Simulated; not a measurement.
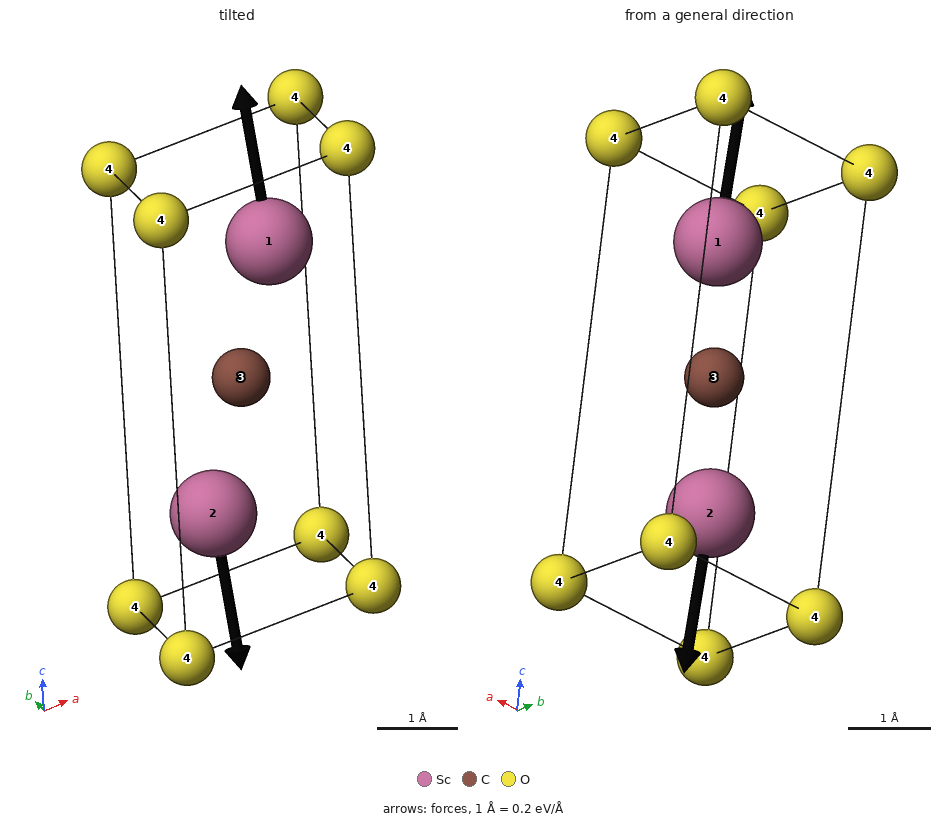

This spheres-only model is shown slightly off an axis and from a general direction. The cell (the run's own, in a reduced setting) is outlined; an atom on or near a face, edge or corner is repeated at each equivalent position. The arrows are the computed forces on the atoms.

System: Sc2CO. Method used: DFT r2SCAN, scalar-relativistic, plane waves, PAW. It ran with a kinetic-energy cutoff of 500 eV, k-points about 0.15 Å⁻¹ apart, Gaussian smearing of 0.1 eV, no spin polarisation.

Is the structure at a minimum of the energy?

No. The atoms still feel forces of up to about 0.31 eV/Å, far above a usual threshold of 0.01 to 0.03 eV/Å.

Which atom is pushed hardest?

Sc1 and Sc2, about 0.31 eV/Å.

The initial geometry was a structure listed in the Materials Project. The cell was then strained or its atoms displaced on purpose. A calculation with the program used it as input.

Cost: the r2SCAN single point behind this (4 atoms in its input) took 46 s on one thread (processor not recorded). Launch command: `dft run input.yaml --threads 1 --pin off --max-ram 1331MiB --backend cpu --events-out ev --progress --plain --runs-dir out`. The program was a development build.
